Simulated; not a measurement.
# How ZrO₂ absorbs light

ZrO₂, cubic, space group Fm3̄m (No. 225); a = 5.070 Å. The run used PBE, from independent transitions between the bands, on a mesh of 8 × 8 × 8 k-points, with Gaussian lines of 0.17 eV full width. The curve follows from the dielectric function.

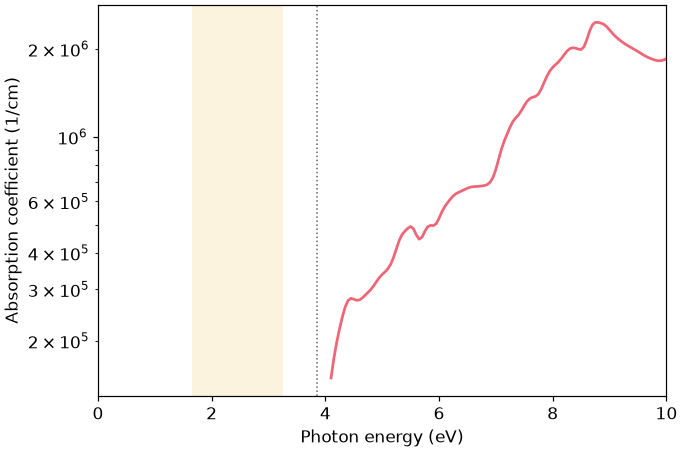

The dotted line marks the smallest vertical gap on the mesh, 3.84 eV. The absorption curve is drawn from 4.1 eV on, since nearer the gap the width of the lines shapes it. At 5.0 eV the coefficient is 340000 per cm, so the intensity falls to 1/e within 29.6 nm. Visible light is shaded. All of it lies below the calculated gap, so a perfect crystal would be colourless at this level.

Weak waves in the curves can still stem from the k-mesh. The attraction between electron and hole is left out; it would move strength to lower energies. Local fields are left out too. The smallest gap of all, 3.39 eV on the mesh, is indirect; the weak absorption that sets in there needs phonons and is missing here. PBE as a rule gives too small gaps, so direct absorption probably starts at a higher energy in the real crystal. As a pure bulk crystal this form is stable only at raised temperature.

Cost of the run (SCF and optical response, PBE, ZrO2, 3 atoms, k-mesh 8×8×8, cutoff 420 eV, dense mesh 8×8×8): 3.1 s of wall time on 4 threads of Intel Xeon Platinum 8375C at 2.90GHz (Ice Lake), shared host.
